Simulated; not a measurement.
# GaN (P6_3mc): Se_N, q = −1, part 2 of 2

One charge state (−1) of a substitutional impurity in GaN (P6_3mc), run in a cell of 72 host atoms with 1 N taken out and 1 Se put in.

Plane-wave PAW DFT, r2SCAN; relaxation and single points of a defect supercell at fixed charge in a uniform background.

So far: Set-up; Geometry, r2SCAN.

## Step 3: Levels and charges at this geometry

Level of this step: plane-wave PAW DFT, r2SCAN; single point of a charged defect supercell on the structure relaxed with r2SCAN; PAW set soft_1.

Defect states can disperse in a cell of this size, so the energy is taken again at a 2×2×2 shifted mesh, on the relaxed structure. This run also reports how far each state near the gap is spread.

The sampling is now a 2×2×2 shifted mesh.

File qm1.point/input.yaml:

```yaml
crystal:
  checkpoint: "../qm1.relax.run"
  host: checkpoint
total_charge: -1
basis:
  ecutwfc: 500
  xc_grid: 2
hamiltonian:
  xc: r2scan
  pseudopotentials: { kind: paw, paw: { folder: soft_1 } }
kpoints:
  mp_grid: { grid: [2, 2, 2], shift: [0.5, 0.5, 0.5] }
scf:
  occupations: { method: fermi_dirac, width: 0.01 }
  max_iter: 100
output:
  forces: true
  eigenvalues: true
  charged_corrections:
    epsilon: [5.83, 5.83, 6.02]
    static_epsilon: [10.1, 10.1, 11.19]
    defect_position: [0.555556, 0.444444, 0.437947]
  eigenstates: { localisation: true }
  populations: true
  band_densities: [{ bands: [v1, v1] }, { bands: [c1, c1] }]
  write_density: true
  write_potential: true
  volumetric_format: npy
checkpoint:
  read: "../qm1.relax.run"
  write: "../qm1.point.run"
  compress: false
  write_wavefunctions: false
  write_every: 100000
```

Command:

```bash
dft run input.yaml --threads 8 --pin off --max-ram 15073MiB --backend cpu --events-out ev --progress --plain --runs-dir out
```

Numbers of over 12 decimals in the logs are rounded to 6 here.

The log of the run:

```text
[...]
crystal.checkpoint: the structure is that of <dir>, a `relax` run, at its step 6: its result, under r2scan at a charge of -1 e; 72 atoms read, 0 with a starting moment; crystal.structure_sha256 for this input is
[...]
Crystal: 72 atoms, lattice volume = 818.845 Å³
Basis set: ecut = 500 eV, 20899 PW (Γ), exchange–correlation on 144×144×160 points (8 copies of the dense FFT grid, shifted against one another)
Bands: 402, of which v1, the nominal top of the filled ones, is band 330 counted from 1 (329 counted from 0)
Symmetry: 1 space group operations
[...]
k-points: 4 of 8 (time reversal used)
[...]
SCF iter   8: F=-155425.824212 eV  HF=-155425.824212 eV  |F-HF|=7.28e-10  |Δ(HF+E_count)|=   1.11e-9  Δρ=9.35e-7  dr2=5.70e-9  dr2_τ=3.13e-10  ethr=1.52e-11  ⟨swp⟩=7.5  Hψ=8981  notcnv=0
SCF 1 converged in 8 iterations: F = -155425.824212 eV  dr2 = 5.70e-9
[...]
SCF converged after 8 iterations
Free energy (F): -155425.824212 eV
[...]
Internal energy: -155425.824212 eV  (E = F + TS)
E sigma→0 (E₀):  -155425.824212 eV
Fermi energy:    13.806369 eV
[...]
--- Forces (eV/Å), atoms counted from 1 ---
  atom   1  Ga    -0.03678004     0.02800179    -0.01424803
  atom   2  Ga     0.00723541    -0.00973444    -0.00587485
  atom   3  N      0.00070258    -0.04105511     0.02257626
  [... 7 atoms left out ...]
  atom  11  N      0.00100943     0.08002564     0.06128309
  [... 14 atoms left out ...]
  atom  26  Ga     0.05141749     0.02479570     0.01867139
  [... 6 atoms left out ...]
  atom  33  Ga    -0.01558105     0.01586066    -0.00959512
  atom  34  Ga     0.07394751    -0.01852300    -0.00876407
  atom  35  Se    -0.03944685     0.00140948    -0.01110870
  [... 1 atom left out ...]
  atom  37  Ga    -0.00075667     0.01484589     0.00540304
  [... 5 atoms left out ...]
  atom  43  N     -0.06931707    -0.04433760     0.00117309
  [... 14 atoms left out ...]
  atom  58  Ga    -0.04511239    -0.06145318    -0.01521029
  [... 8 atoms left out ...]
  atom  67  N      0.01686609     0.00158894     0.01134978
  [... 5 atoms left out ...]
  max |Σ_I F_I| component: 5.69e-3 eV/Å
[...]
F Makov-Payne    = n/a  (the rows are of the electrons' constant alone; dft place-levels tells what screens the charge)
[...]
--- Band table (eV) ---
[...]
[... further k-points left out ...]
--- Löwdin populations: 72 sites ---
  site symbol       q [e]
     0     Ga     12.1683
     1     Ga     12.1656
     2      N      5.8289
  [... 7 atoms left out ...]
    10      N      5.8284
  [... 14 atoms left out ...]
    25     Ga     12.3034
  [... 6 atoms left out ...]
    32     Ga     12.2802
    33     Ga     12.3056
    34     Se     16.0131
  [... 1 atom left out ...]
    36     Ga     12.1910
  [... 5 atoms left out ...]
    42      N      5.8289
  [... 14 atoms left out ...]
    57     Ga     12.3061
  [... 8 atoms left out ...]
    66      N      5.8292
  [... 5 atoms left out ...]
  spilling = 0.001765 (of n_electrons = 660.000000)
--- Band densities, each state counted as filled ---
  window                                       electrons  max residual (eV)  cut levels
  bands: [v1, v1]                               2.000000             3.2e-9           0
  bands: [c1, c1]                               2.000000             8.1e-5           0
```

The job ended after 89 s (8 threads of Arm Neoverse V2, shared host; peak memory 7.5 GiB).

Under r2SCAN at a 2×2×2 shifted mesh the largest force component on this structure is 0.08 eV/Å.

States next to the filling edge at the first k-point, on the run's own zero (eigenstates.tsv). The participation number counts the atoms that a state is spread over, of 72; bands count from 0.

| spin | band | energy (eV) | occupation | participation | largest share on | share |
| --- | --- | --- | --- | --- | --- | --- |
| both | 324 | 9.139 | 2.00 | 38.0 | Se35 | 0.06 |
| both | 325 | 9.164 | 2.00 | 43.6 | N4 | 0.04 |
| both | 326 | 9.196 | 2.00 | 42.2 | Se35 | 0.06 |
| both | 327 | 9.399 | 2.00 | 47.0 | Se35 | 0.04 |
| both | 328 | 9.458 | 2.00 | 44.8 | Se35 | 0.05 |
| both | 329 | 13.511 | 2.00 | 65.3 | N19 | 0.03 |
| both | 330 | 14.146 | 0.00 | 42.7 | Ga26 | 0.06 |
| both | 331 | 14.277 | 0.00 | 49.4 | Ga34 | 0.06 |
| both | 332 | 14.482 | 0.00 | 60.5 | Ga58 | 0.04 |
| both | 333 | 14.526 | 0.00 | 61.9 | N28 | 0.03 |
| both | 334 | 14.679 | 0.00 | 61.7 | Ga34 | 0.03 |

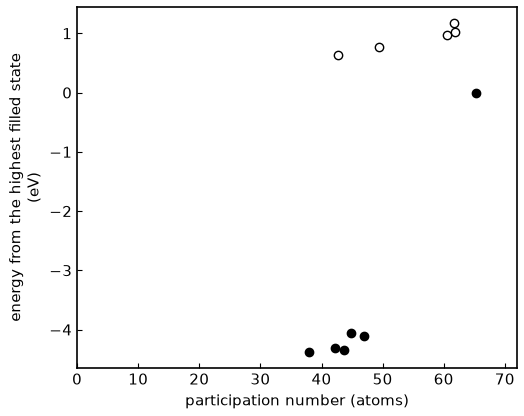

States next to the filling edge at the first k-point: energy against spread. Filled marks are occupied, open marks empty.

Under r2SCAN at the first k-point of a 2×2×2 shifted mesh, the highest filled state is spread over 65 of 72 atoms, and the lowest empty one, 0.63 eV above it, is spread over 43 of 72 atoms.

Löwdin populations of the atoms near the centre, and their excess over far atoms of the same element, which can also hold differences between inequivalent host sites (the log counts sites from 0):

```
atom  distance from the centre (Å)  electrons  excess
Se35                          0.02     16.013       -
Ga34                          2.31     12.306   0.131
Ga26                          2.31     12.303   0.129
Ga58                          2.32     12.306   0.132
Ga33                          2.36     12.280   0.106
 N43                          3.22      5.829  -0.004
 N11                          3.22      5.828  -0.004
 N67                          3.23      5.829  -0.003
```

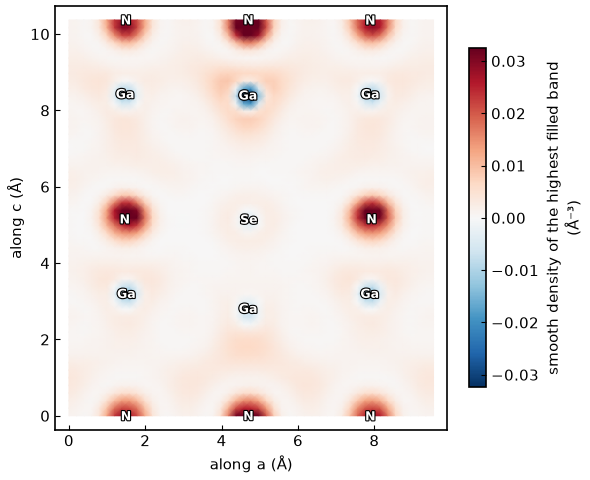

Smooth density of the highest filled band in the ac plane at fractional y = 0.444, through the centre, with atoms of Ga and N and Se within 0.45 Å of it.

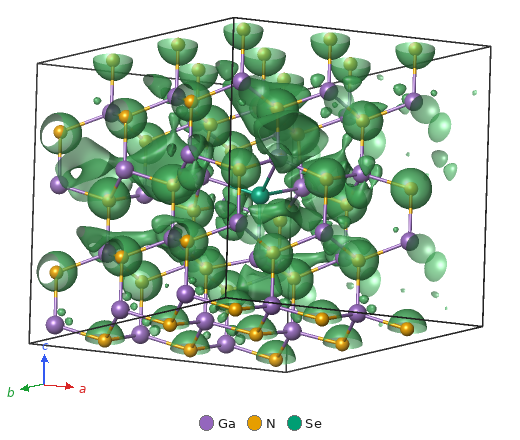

Surfaces of smooth density of the highest filled band = ±0.0037 Å⁻³, which hold about 50 % of the integral of its size. The two colours are the two signs.

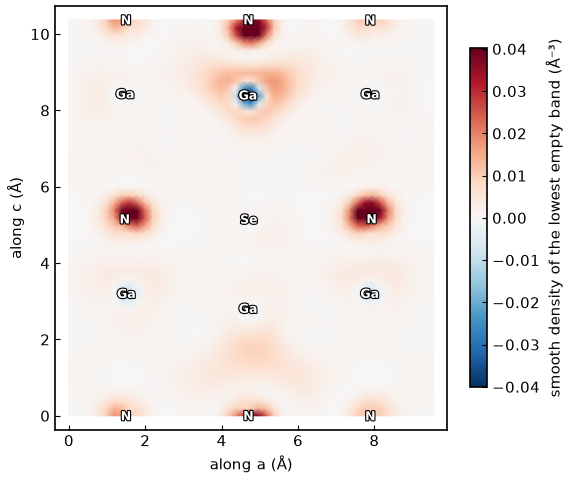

Smooth density of the lowest empty band in the ac plane at fractional y = 0.444, through the centre, with atoms of Ga and N and Se within 0.45 Å of it.

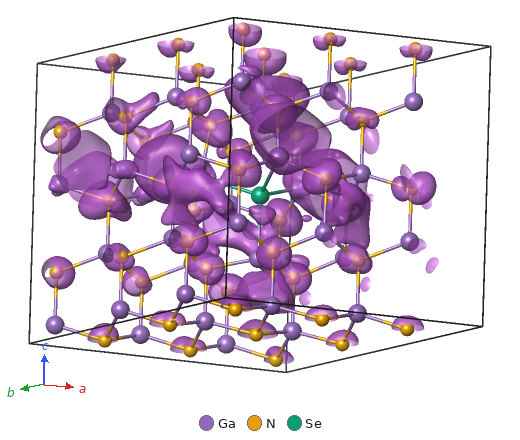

Surfaces of smooth density of the lowest empty band = ±0.0047 Å⁻³, which hold about 50 % of the integral of its size. The two colours are the two signs.

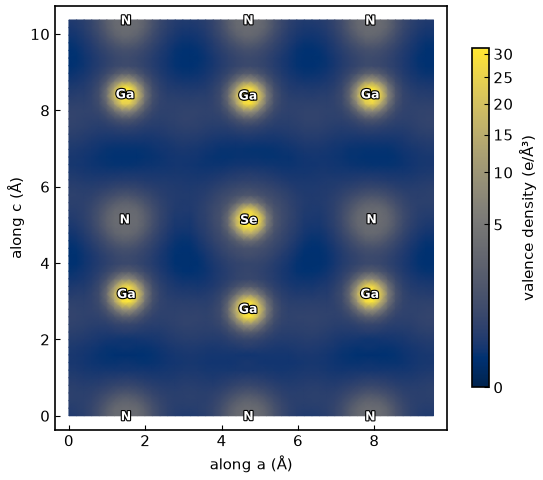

Valence density in the ac plane at fractional y = 0.444, through the centre, with atoms of Ga and N and Se within 0.45 Å of it. It is the smooth field of the valence electrons, not physical close to the nuclei. The colour scale is stretched toward low values.

## Step 4: Summary of results

```yaml
charge: −1
total_moment: none, the run has no spin polarisation
energy_gained_in_the_first_finished_relaxation_of_this_state_as_set_up: 8.55 eV, from the randomly displaced start
largest_displacement_from_the_ideal_sites: 0.41 Å
neighbours_of_se35: Ga 2.31, Ga 2.32, Ga 2.32, Ga 2.34, N 3.22, N 3.23, N 3.23, N 3.23, N 3.23, N 3.24, N 3.24, N 3.24, N 3.24, Ga 3.25 Å
move_of_se35_off_its_site: 0.03 Å
highest_filled_state_at_the_first_k_point: spread over 65 of 72 atoms
lowest_empty_state_at_the_first_k_point: 0.63 eV above it, spread over 43 of 72 atoms
```

In words: At charge −1 the cell relaxes by 8.55 eV from its start (a figure that depends in part on that start) in its first finished relaxation; after the last one (r2SCAN) atoms stand up to 0.41 Å from the ideal sites; at the first k-point the highest filled state is spread over 65 of 72 atoms and the lowest empty one lies 0.63 eV above it. The energy fell by 8.545 eV from the randomly displaced start; against the sites as typed, Ga33 ends farthest off, by 0.41 Å, once the mean shift is taken out. Limits: r2SCAN makes the gap too small and tends to spread out bound carriers.

[Logs are printed without paths, hosts, clocks, repeated set-up lines and the standing remarks that a program may print on its own settings, such as how far it seeks lower states.]

[Hosts, paths, dates, database ids (printed as entryN), source tags and the programs' standing remarks are cut or masked in the printed files.]

[A defect's name tells the site on which it was built; relaxed atoms can leave that site.]

[For some hosts the program warned that the k-mesh of the response run may be too coarse for force constants and the static dielectric constant; such warnings are not shown here.]
